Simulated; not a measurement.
## In_Ga in GaN (F-43m), charge 0

One charge state (0) of a substitutional impurity in GaN (F-43m), run in a cell of 54 host atoms with 1 Ga taken out and 1 In put in.

Calculated with an electronic-structure code; plane-wave PAW DFT, r2SCAN; relaxation and single points of a defect supercell.

## 1. Set-up

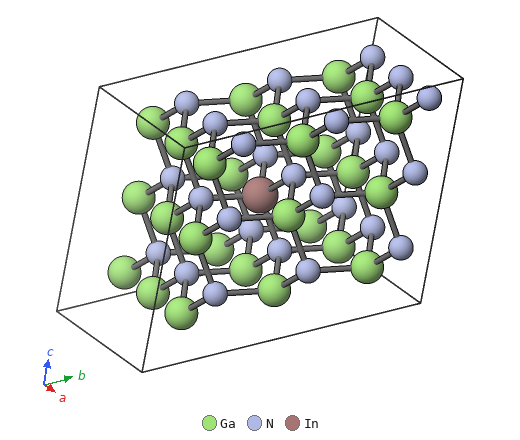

The cell as given, slightly off an axis (gallium green, nitrogen light blue, indium brown).

The cell holds 54 atoms: 26 Ga, 27 N and 1 In. Its edges and angles: a = 9.542 Å, b = 9.542 Å, c = 9.542 Å, α = 60.0°, β = 60.0°, γ = 60.0°. It derives from GaN (space group F-43m). Nearest the centre at fractional (0.333, 0.667, 0.667): In35 at 0.00 Å, N30 at 1.95 Å, N18 at 1.95 Å, N34 at 1.95 Å, N36 at 1.95 Å, Ga33 at 3.18 Å, Ga17 at 3.18 Å, Ga29 at 3.18 Å.

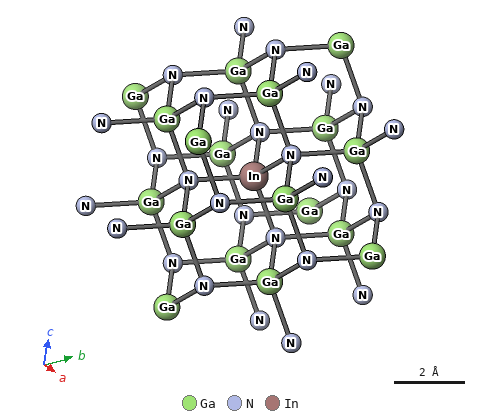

The atoms within 5 Å of the centre.

As a file:

```xyz
54
Lattice="0.0000 6.7473 6.7473 6.7473 0.0000 6.7473 6.7473 6.7473 0.0000" Properties=species:S:1:pos:R:3 pbc="T T T"
Ga    0.0000    0.0000    0.0000
N     1.1245    1.1245    1.1245
Ga    2.2491    2.2491    0.0000
N     3.3736    3.3736    1.1245
Ga    4.4982    4.4982    0.0000
N     5.6227    5.6227    1.1245
Ga    2.2491    0.0000    2.2491
N     3.3736    1.1245    3.3736
Ga    4.4982    2.2491    2.2491
N     5.6227    3.3736    3.3736
Ga    6.7473    4.4982    2.2491
N     7.8718    5.6227    3.3736
Ga    4.4982    0.0000    4.4982
N     5.6227    1.1245    5.6227
Ga    6.7473    2.2491    4.4982
N     7.8718    3.3736    5.6227
Ga    8.9964    4.4982    4.4982
N    10.1209    5.6227    5.6227
Ga    0.0000    2.2491    2.2491
N     1.1245    3.3736    3.3736
Ga    2.2491    4.4982    2.2491
N     3.3736    5.6227    3.3736
Ga    4.4982    6.7473    2.2491
N     5.6227    7.8718    3.3736
Ga    2.2491    2.2491    4.4982
N     3.3736    3.3736    5.6227
Ga    4.4982    4.4982    4.4982
N     5.6227    5.6227    5.6227
Ga    6.7473    6.7473    4.4982
N     7.8718    7.8718    5.6227
Ga    4.4982    2.2491    6.7473
N     5.6227    3.3736    7.8718
Ga    6.7473    4.4982    6.7473
N     7.8718    5.6227    7.8718
In    8.9964    6.7473    6.7473
N    10.1209    7.8718    7.8718
Ga    0.0000    4.4982    4.4982
N     1.1245    5.6227    5.6227
Ga    2.2491    6.7473    4.4982
N     3.3736    7.8718    5.6227
Ga    4.4982    8.9964    4.4982
N     5.6227   10.1209    5.6227
Ga    2.2491    4.4982    6.7473
N     3.3736    5.6227    7.8718
Ga    4.4982    6.7473    6.7473
N     5.6227    7.8718    7.8718
Ga    6.7473    8.9964    6.7473
N     7.8718   10.1209    7.8718
Ga    4.4982    4.4982    8.9964
N     5.6227    5.6227   10.1209
Ga    6.7473    6.7473    8.9964
N     7.8718    7.8718   10.1209
Ga    8.9964    8.9964    8.9964
N    10.1209   10.1209   10.1209
```

Known beforehand: the electronic dielectric constant, 6.00, and the static one, 10.56, computed on the host (DFPT, PBEsol, on the r2SCAN cell), and a cell off the functional's own equilibrium shifts the ionic part.

The cell's shortest repeat is 9.5 Å.

## 2. Relaxation, r2SCAN

Each atom starts 0.05 Å or so off its site in a random direction: a symmetric start keeps its symmetry, and would miss off-centre moves and Jahn–Teller distortions. Forces are taken on a 2×2×2 shifted mesh.

Contents of q0.relax/input.yaml:

```yaml
crystal:
  lattice:
    - [0.0, 6.74729083, 6.74729083]
    - [6.74729083, 0.0, 6.74729083]
    - [6.74729083, 6.74729083, 0.0]
  atoms:
    - { symbol: Ga, position: [0.0, 0.0, 0.0] }
    - { symbol: "N", position: [0.08333333, 0.08333333, 0.08333333] }
    - { symbol: Ga, position: [0.0, 0.0, 0.33333333] }
    - { symbol: "N", position: [0.08333333, 0.08333333, 0.41666667] }
    - { symbol: Ga, position: [0.0, 0.0, 0.66666667] }
    - { symbol: "N", position: [0.08333333, 0.08333333, 0.75] }
    - { symbol: Ga, position: [0.0, 0.33333333, 0.0] }
    - { symbol: "N", position: [0.08333333, 0.41666667, 0.08333333] }
    - { symbol: Ga, position: [0.0, 0.33333333, 0.33333333] }
    - { symbol: "N", position: [0.08333333, 0.41666667, 0.41666667] }
    - { symbol: Ga, position: [0.0, 0.33333333, 0.66666667] }
    - { symbol: "N", position: [0.08333333, 0.41666667, 0.75] }
    - { symbol: Ga, position: [0.0, 0.66666667, 0.0] }
    - { symbol: "N", position: [0.08333333, 0.75, 0.08333333] }
    - { symbol: Ga, position: [0.0, 0.66666667, 0.33333333] }
    - { symbol: "N", position: [0.08333333, 0.75, 0.41666667] }
    - { symbol: Ga, position: [0.0, 0.66666667, 0.66666667] }
    - { symbol: "N", position: [0.08333333, 0.75, 0.75] }
    - { symbol: Ga, position: [0.33333333, 0.0, 0.0] }
    - { symbol: "N", position: [0.41666667, 0.08333333, 0.08333333] }
    - { symbol: Ga, position: [0.33333333, 0.0, 0.33333333] }
    - { symbol: "N", position: [0.41666667, 0.08333333, 0.41666667] }
    - { symbol: Ga, position: [0.33333333, 0.0, 0.66666667] }
    - { symbol: "N", position: [0.41666667, 0.08333333, 0.75] }
    - { symbol: Ga, position: [0.33333333, 0.33333333, 0.0] }
    - { symbol: "N", position: [0.41666667, 0.41666667, 0.08333333] }
    - { symbol: Ga, position: [0.33333333, 0.33333333, 0.33333333] }
    - { symbol: "N", position: [0.41666667, 0.41666667, 0.41666667] }
    - { symbol: Ga, position: [0.33333333, 0.33333333, 0.66666667] }
    - { symbol: "N", position: [0.41666667, 0.41666667, 0.75] }
    - { symbol: Ga, position: [0.33333333, 0.66666667, 0.0] }
    - { symbol: "N", position: [0.41666667, 0.75, 0.08333333] }
    - { symbol: Ga, position: [0.33333333, 0.66666667, 0.33333333] }
    - { symbol: "N", position: [0.41666667, 0.75, 0.41666667] }
    - { symbol: In, position: [0.33333333, 0.66666667, 0.66666667] }
    - { symbol: "N", position: [0.41666667, 0.75, 0.75] }
    - { symbol: Ga, position: [0.66666667, 0.0, 0.0] }
    - { symbol: "N", position: [0.75, 0.08333333, 0.08333333] }
    - { symbol: Ga, position: [0.66666667, 0.0, 0.33333333] }
    - { symbol: "N", position: [0.75, 0.08333333, 0.41666667] }
    - { symbol: Ga, position: [0.66666667, 0.0, 0.66666667] }
    - { symbol: "N", position: [0.75, 0.08333333, 0.75] }
    - { symbol: Ga, position: [0.66666667, 0.33333333, 0.0] }
    - { symbol: "N", position: [0.75, 0.41666667, 0.08333333] }
    - { symbol: Ga, position: [0.66666667, 0.33333333, 0.33333333] }
    - { symbol: "N", position: [0.75, 0.41666667, 0.41666667] }
    - { symbol: Ga, position: [0.66666667, 0.33333333, 0.66666667] }
    - { symbol: "N", position: [0.75, 0.41666667, 0.75] }
    - { symbol: Ga, position: [0.66666667, 0.66666667, 0.0] }
    - { symbol: "N", position: [0.75, 0.75, 0.08333333] }
    - { symbol: Ga, position: [0.66666667, 0.66666667, 0.33333333] }
    - { symbol: "N", position: [0.75, 0.75, 0.41666667] }
    - { symbol: Ga, position: [0.66666667, 0.66666667, 0.66666667] }
    - { symbol: "N", position: [0.75, 0.75, 0.75] }
  host:
    repeats: [3, 3, 3]
    atoms:
      - { symbol: Ga, position: [0.0, 0.0, 0.0] }
      - { symbol: "N", position: [0.25, 0.25, 0.25] }
basis:
  ecutwfc: 500
  xc_grid: 2
hamiltonian:
  xc: r2scan
  pseudopotentials: { kind: paw, paw: { folder: soft_1 } }
kpoints:
  mp_grid: { grid: [2, 2, 2], shift: [0.5, 0.5, 0.5] }
scf:
  occupations: { method: fixed }
  max_iter: 100
output:
  forces: true
  charged_corrections:
    epsilon: 6.0
    static_epsilon: 10.56
    defect_position: [0.333333, 0.666667, 0.666667]
relax:
  f_tol: 0.02
  max_steps: 80
  random_displacement: { amplitude: 0.05, seed: 854 }
checkpoint:
  write: "../q0.relax.run"
  compress: false
  write_wavefunctions: true
  write_every: 100000
```

The run is started by

```
dft run input.yaml --threads 4 --pin off --max-ram 7536MiB --backend cpu --events-out ev --progress --plain --runs-dir out
```

Numbers of over 12 decimals in the logs are rounded to 6 here.

The log of the run:

```text
[... repeated set-up lines and file paths are left out, and long positions are rounded to six places ...]
Engine: dft, aarch64-unknown-linux-gnu
Pseudopotentials: kind: paw
Pseudopotential: Ga, paw, valence charge 13, recommended cutoff 500 eV (meta_gga), soft_1/Ga.paw
Pseudopotential: N, paw, valence charge 5, recommended cutoff 500 eV (meta_gga), soft_1/N.paw
Pseudopotential: In, paw, valence charge 13, recommended cutoff 500 eV (meta_gga), soft_1/In.paw
Functional definition: r2SCAN
  parameter k0 = 0.174
  parameter k1 = 0.065
  parameter a1 = 4.9479
  exchange = r2scan_x(k0 = k0, k1 = k1, a1 = a1)
  correlation = r2scan_c
Crystal: 54 atoms, lattice volume = 614.353 Å³
Basis set: ecut = 500 eV, 15593 PW (Γ), exchange–correlation on 144×144×144 points (8 copies of the dense FFT grid, shifted against one another)
Bands: 297, of which v1, the nominal top of the filled ones, is band 243 counted from 1 (242 counted from 0)
Symmetry: 1 space group operations
k-points: 4 of 8 (time reversal used)
Non-local potential: Ga, projectors of the file, l = 0: 2, l = 1: 2, l = 2: 3, l = 3: 1
Non-local potential: N, projectors of the file, l = 0: 2, l = 1: 2, l = 2: 1
Non-local potential: In, projectors of the file, l = 0: 2, l = 1: 2, l = 2: 2, l = 3: 1
PAW form: soft (Blöchl's): semilocal exchange-correlation on the pseudo side does not see the compensation charge
PAW frozen core: Ga, regenerated for the run's functional (the file was generated under x = pbe(κ = 0.804, μ = 0.219515), c = pbe(β = 0.066725))
PAW frozen core: N, regenerated for the run's functional (the file was generated under x = pbe(κ = 0.804, μ = 0.219515), c = pbe(β = 0.066725))
PAW frozen core: In, regenerated for the run's functional (the file was generated under x = pbe(κ = 0.804, μ = 0.219515), c = pbe(β = 0.066725))
PAW one-centre angular grid: Ga, 590 points (default); XC on 160 Gauss nodes
PAW one-centre angular grid: N, 302 points (default); XC on 160 Gauss nodes
PAW one-centre angular grid: In, 590 points (default); XC on 160 Gauss nodes
Initial density: superposition of atomic densities (chi_scale 0.1, normalization cell, long waves kept (reshape's long-wave potential 0.04 eV rms))
Initial wavefunctions: pseudopotential atomic-orbital guess
Functional: x = r2scan, c = r2scan; τ floored in thin density (d = 2e-4 eV/Å³)
SCF iter   1: F=—  HF=-114592.640404 eV  |F-HF|=—  |Δ(HF+E_count)|=         —  Δρ=1.16e-1  dr2=6.85e1  dr2_τ=8.07e0  ethr=3.10e-3  ⟨swp⟩=4.2  Hψ=3226  notcnv=0  defer=204
preconditioner: auto → Resta (q_TF=auto, 2.624 Å⁻¹)  ε∞=4.4  [insulator: Δε(μ)=3.254 eV  Ē_g=17.828 eV  n_scr=168 (ndim 8)  ℏωp=33.0 eV  f_vac=0.000  ε∞_Penn≈4.4]
SCF iter   2: F=—  HF=-114578.264198 eV  |F-HF|=—  |Δ(HF+E_count)|=    1.44e1  Δρ=5.13e-2  dr2=9.16e0  dr2_τ=1.03e0  ethr=3.10e-3  ⟨swp⟩=3.0  Hψ=2300  notcnv=0  defer=205
SCF iter   3: F=—  HF=-114579.359417 eV  |F-HF|=—  |Δ(HF+E_count)|=    1.10e0  Δρ=1.80e-2  dr2=1.49e0  dr2_τ=1.01e-1  ethr=1.88e-3  ⟨swp⟩=2.0  Hψ=1007  notcnv=0  defer=202
SCF iter   4: F=—  HF=-114579.305072 eV  |F-HF|=—  |Δ(HF+E_count)|=   5.43e-2  Δρ=3.42e-3  dr2=4.96e-2  dr2_τ=3.21e-3  ethr=3.07e-4  ⟨swp⟩=2.0  Hψ=1310  notcnv=0  defer=206
SCF iter   5: F=—  HF=-114579.344661 eV  |F-HF|=—  |Δ(HF+E_count)|=   3.96e-2  Δρ=2.18e-3  dr2=1.83e-2  dr2_τ=8.78e-4  ethr=1.02e-5  ⟨swp⟩=2.0  Hψ=1969  notcnv=0  defer=208
SCF iter   6: F=—  HF=-114579.330749 eV  |F-HF|=—  |Δ(HF+E_count)|=   1.39e-2  Δρ=3.51e-4  dr2=8.80e-4  dr2_τ=3.91e-5  ethr=3.76e-6  ⟨swp⟩=2.0  Hψ=1970  notcnv=0  defer=208
SCF iter   7: F=—  HF=-114579.330827 eV  |F-HF|=—  |Δ(HF+E_count)|=   7.77e-5  Δρ=1.09e-4  dr2=5.99e-5  dr2_τ=7.14e-6  ethr=1.81e-7  ⟨swp⟩=2.0  Hψ=2151  notcnv=0  defer=202
SCF iter   8: F=—  HF=-114579.330862 eV  |F-HF|=—  |Δ(HF+E_count)|=   3.51e-5  Δρ=5.12e-5  dr2=1.51e-5  dr2_τ=1.87e-6  ethr=2.06e-9  ⟨swp⟩=4.0  Hψ=4008  notcnv=0
SCF iter   9: F=-114579.330862 eV  HF=-114579.330863 eV  |F-HF|=5.90e-7  |Δ(HF+E_count)|=   9.18e-7  Δρ=1.62e-5  dr2=1.43e-6  dr2_τ=1.60e-7  ethr=2.06e-9  ⟨swp⟩=3.8  Hψ=3186  notcnv=0
SCF 1 converged in 9 iterations: F = -114579.330862 eV  dr2 = 1.43e-6
  greatest PAW one-centre occupation: 0.994 electrons in one spin orbital (limit 2), on the Ga atom at site 20 (counted from 0), in its partial waves of l = 2
relax step   1: F+E_penalty+E_count = -114579.33086220 eV  Δ(F+E_penalty+E_count) = +0.000e0 eV  max|allowed force component| = 4.560e0 eV/Å  Δτ_max = 0.0000 Å  (9 SCF iters, dr2 threshold 1.00e-5 eV, accepted)
[... the SCF cycles and remarks between the steps are left out from here to the last step ...]
relax step   2: F+E_penalty+E_count = -114581.72630498 eV  Δ(F+E_penalty+E_count) = -2.395e0 eV  max|allowed force component| = 1.040e0 eV/Å  Δτ_max = 0.1553 Å  (6 SCF iters, dr2 threshold 1.00e-4 eV, accepted)
relax step   3: F+E_penalty+E_count = -114582.10079382 eV  Δ(F+E_penalty+E_count) = -3.745e-1 eV  max|allowed force component| = 1.506e-1 eV/Å  Δτ_max = 0.0518 Å  (6 SCF iters, dr2 threshold 6.76e-5 eV, accepted)
relax step   4: F+E_penalty+E_count = -114582.10611131 eV  Δ(F+E_penalty+E_count) = -5.317e-3 eV  max|allowed force component| = 2.680e-3 eV/Å  Δτ_max = 0.0083 Å  (6 SCF iters, dr2 threshold 1.42e-6 eV, accepted)
iter 1 solved again at ethr=1.10e-10 eV; its pass at ethr=3.10e-3 eV (dr2=5.36e-7 eV) is discarded
SCF iter   1: F=—  HF=-114582.106112 eV  |F-HF|=—  |Δ(HF+E_count)|=         —  Δρ=9.53e-6  dr2=5.37e-7  dr2_τ=2.89e-8  ethr=1.10e-10  ⟨swp⟩=1.0  Hψ=3004  notcnv=0  defer=199
SCF iter   2: F=—  HF=-114582.106112 eV  |F-HF|=—  |Δ(HF+E_count)|=   2.37e-7  Δρ=4.37e-6  dr2=1.40e-7  dr2_τ=6.35e-9  ethr=1.10e-10  ⟨swp⟩=2.0  Hψ=1955  notcnv=0  defer=199
SCF iter   3: F=-114582.106112 eV  HF=-114582.106112 eV  |F-HF|=2.17e-9  |Δ(HF+E_count)|=   3.04e-9  Δρ=2.84e-6  dr2=6.39e-8  dr2_τ=8.30e-10  ethr=2.06e-11  ⟨swp⟩=3.0  Hψ=3148  notcnv=0
SCF 5 converged in 3 iterations: F = -114582.106112 eV  dr2 = 6.39e-8
relax step   5: F+E_penalty+E_count = -114582.10611180 eV  Δ(F+E_penalty+E_count) = -4.911e-7 eV  max|allowed force component| = 2.666e-3 eV/Å  Δτ_max = 0.0000 Å  (3 SCF iters, accepted)
NSCF: frozen V_eff on 4 k-points
the band table was solved once a step of the walk had ended and its energy, with any forces and stress, was formed, with the checks that follow a solve (4718 applications of the Hamiltonian). They found nothing against the state; [...]
iter 1 solved again at ethr=1.31e-11 eV; its pass at ethr=3.10e-3 eV (dr2=6.38e-8 eV) is discarded
SCF iter   1: F=—  HF=-114582.106112 eV  |F-HF|=—  |Δ(HF+E_count)|=         —  Δρ=2.84e-6  dr2=6.38e-8  dr2_τ=8.31e-10  ethr=1.31e-11  ⟨swp⟩=1.0  Hψ=3304  notcnv=0
SCF iter   2: F=-114582.106112 eV  HF=-114582.106112 eV  |F-HF|=3.06e-10  |Δ(HF+E_count)|=   4.77e-9  Δρ=1.90e-6  dr2=2.97e-8  dr2_τ=3.77e-10  ethr=1.31e-11  ⟨swp⟩=2.0  Hψ=2176  notcnv=0
SCF 6 converged in 2 iterations: F = -114582.106112 eV  dr2 = 2.97e-8
NSCF: frozen V_eff on 4 k-points
the band table was solved once a step of the walk had ended and its energy, with any forces and stress, was formed, with the checks that follow a solve (3573 applications of the Hamiltonian). They found nothing against the state; [...]
SCF converged after 2 iterations
Free energy (F): -114582.106112 eV
Harris-Foulkes:  -114582.106112 eV  (|F-HF|=3.06e-10)
Internal energy: -114582.106112 eV  (E = F + TS)
E sigma→0 (E₀):  -114582.106112 eV
Fermi energy:    9.587263 eV
--- Per-component energies (eV) ---
  E_band       = -318.876129
  E_kinetic    = 6613.867438
  E_local      = -37741.398371  (includes V_loc(G=0)·N_el)
  E_nonlocal   = -1014.220738
  E_hartree    = 23752.665074
  E_xc         = -3206.225987
  E_vxc        = -3823.259795  (∫ρ·V_xc dr)
  E_paw        = -60046.348297  (= ΣΔE_a)
  E_vpaw       = -12069.062518  (= ΣTr[D̂ρ^β])
  E_aug_tail   = 0.000372  (compensation charges beyond the density's cutoff)
  E_vtau       = 209.867481  (kinetic-family band-sum trace: ∫τ·v_τ [+ j·A + Jᵃ·Aᵃ] dr)
  E_ewald      = -42923.633204
  E_core_change = -16.812399  (= ΣΔE_core)
  E_smearing   = -0.000000  (= −TS)
  E_closure    = 0.000000  (closes the sum)
  Σ components = -114582.106112   (vs F -114582.106112, Δ=0.00e0)
--- Forces (eV/Å), atoms counted from 1 ---
  atom   1  Ga     0.00042935     0.00011863    -0.00020715
  atom   2  N     -0.00017626     0.00066702     0.00007667
  [... 14 atoms left out ...]
  atom  17  Ga    -0.00091051    -0.00010004     0.00038859
  atom  18  N     -0.00127501    -0.00099725    -0.00025095
  [... 6 atoms left out ...]
  atom  25  Ga     0.00034640     0.00092621    -0.00041630
  [... 3 atoms left out ...]
  atom  29  Ga    -0.00047827     0.00018976    -0.00125357
  atom  30  N      0.00174136    -0.00263508     0.00122709
  [... 2 atoms left out ...]
  atom  33  Ga    -0.00129220    -0.00004634    -0.00013861
  atom  34  N      0.00168510     0.00079545    -0.00251001
  atom  35  In    -0.00211887     0.00125057     0.00108542
  atom  36  N      0.00168718     0.00082446     0.00122678
  [... 10 atoms left out ...]
  atom  47  Ga    -0.00087989     0.00015175     0.00014133
  [... 7 atoms left out ...]
  max |Σ_I F_I| component: 5.21e-3 eV/Å
--- Band table (eV) ---
  k-point 0: bands = ["-7.1066", "-6.6373", "-6.4584", "-6.4584", [... 289 left out ...] "18.8838", "19.1395", "19.2810", "20.2668"]
  k-point 1: bands = ["-6.9201", "-6.7614", "-6.6098", "-6.5259", [... 289 left out ...] "18.6545", "18.8819", "19.3529", "19.5725"]
  [... further k-points left out ...]
--- Relaxed structure (5 steps of the walk, 5 accepted, 0 SCFs on fresh bases) ---
  F+E_penalty+E_count = -114582.10611180 eV   max|allowed force component| = 2.666e-3 eV/Å
  atoms:
    - { symbol: Ga, position: [0.000401, 0.000362, -0.000660] }
    - { symbol: N, position: [0.083823, 0.083681, 0.082676] }
    [... 14 atoms left out ...]
    - { symbol: Ga, position: [-0.002766, 0.667291, 0.666291] }
    - { symbol: N, position: [0.064827, 0.756682, 0.755667] }
    [... 6 atoms left out ...]
    - { symbol: Ga, position: [0.333934, 0.330610, 0.002004] }
    [... 3 atoms left out ...]
    - { symbol: Ga, position: [0.333936, 0.330619, 0.666260] }
    - { symbol: N, position: [0.423322, 0.398196, 0.755648] }
    [... 2 atoms left out ...]
    - { symbol: Ga, position: [0.333917, 0.667288, 0.329608] }
    - { symbol: N, position: [0.423317, 0.756665, 0.397183] }
    - { symbol: In, position: [0.333684, 0.667085, 0.666069] }
    - { symbol: N, position: [0.423351, 0.756691, 0.755673] }
    [... 10 atoms left out ...]
    - { symbol: Ga, position: [0.669676, 0.330612, 0.666273] }
    [... 7 atoms left out ...]
```

Run time: 5 min. Hardware: 4 threads of Arm Neoverse V1, shared host; peak memory 5.2 GiB.

Relaxation path:

| step | energy less that of the first step (eV) | largest force component (eV/Å) |
| --- | --- | --- |
| 1 | 0.0000 | 4.5605 |
| 2 | -2.3954 | 1.0401 |
| 3 | -2.7699 | 0.1506 |
| 4 | -2.7752 | 0.0027 |
| 5 | -2.7752 | 0.0027 |

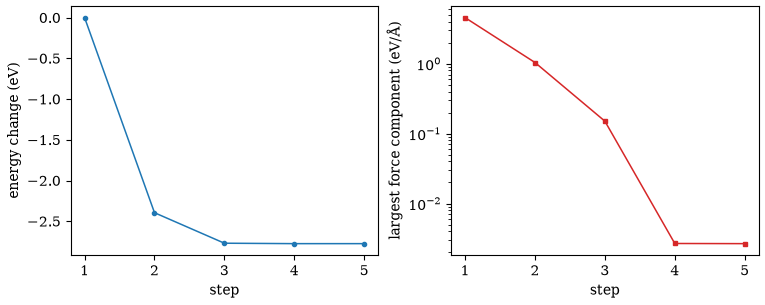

Energy and largest force along the relaxation.

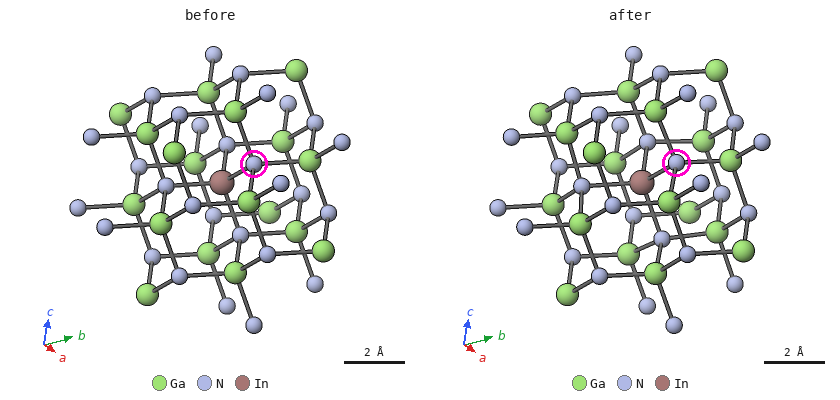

Before and after: the atoms that start within 5 Å of the centre. N36, which moves most, is ringed if it is among them.

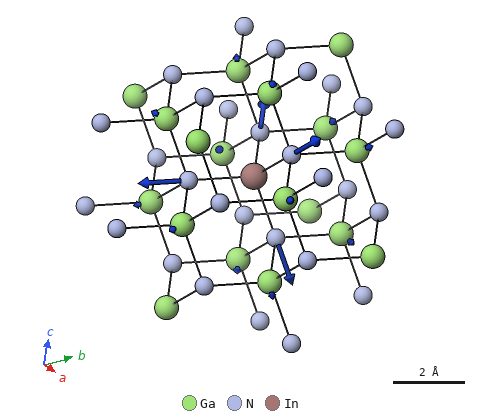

Displacements in the relaxation from the typed sites near the centre, exaggerated, the mean shift taken out; the longest in the cell stands for 0.15 Å.

The atoms that moved most (Å, from the sites as typed, ahead of the random displacement, the mean shift of all atoms taken out):

| atom | dx | dy | dz | length |
| --- | --- | --- | --- | --- |
| N36 | 0.085 | 0.085 | 0.085 | 0.147 |
| N18 | 0.085 | -0.085 | -0.085 | 0.147 |
| N30 | -0.085 | 0.085 | -0.085 | 0.147 |
| N34 | -0.085 | -0.085 | 0.085 | 0.147 |
| Ga5 | 0.020 | -0.020 | -0.003 | 0.028 |
| Ga13 | 0.020 | -0.003 | -0.019 | 0.028 |
| Ga23 | 0.019 | 0.003 | 0.020 | 0.028 |
| Ga31 | 0.019 | 0.020 | 0.003 | 0.028 |

The largest force component ends at 0.0027 eV/Å, within the tolerance of 0.02 eV/Å. The energy fell by 2.78 eV, counted from the randomly displaced start.

Neighbours of In35 at the end:

| atom | distance (Å) |
| --- | --- |
| N18 | 2.095 |
| N36 | 2.095 |
| N34 | 2.095 |
| N30 | 2.095 |
| Ga31 | 3.208 |
| Ga23 | 3.208 |
| Ga13 | 3.208 |
| Ga25 | 3.208 |
| Ga21 | 3.208 |
| Ga5 | 3.208 |
| Ga53 | 3.208 |
| Ga51 | 3.208 |
| Ga47 | 3.208 |
| Ga17 | 3.208 |
| Ga33 | 3.208 |
| Ga29 | 3.208 |

[end of part 1 of 2]

[Logs are printed without paths, hosts, clocks, repeated set-up lines and the standing remarks that a program may print on its own settings, such as how far it seeks lower states.]

[Hosts, paths, dates, database ids (printed as entryN), source tags and the programs' standing remarks are cut or masked in the printed files.]

[A defect's name tells the site on which it was built; relaxed atoms can leave that site.]

[For some hosts the program warned that the k-mesh of the response run may be too coarse for force constants and the static dielectric constant; such warnings are not shown here.]
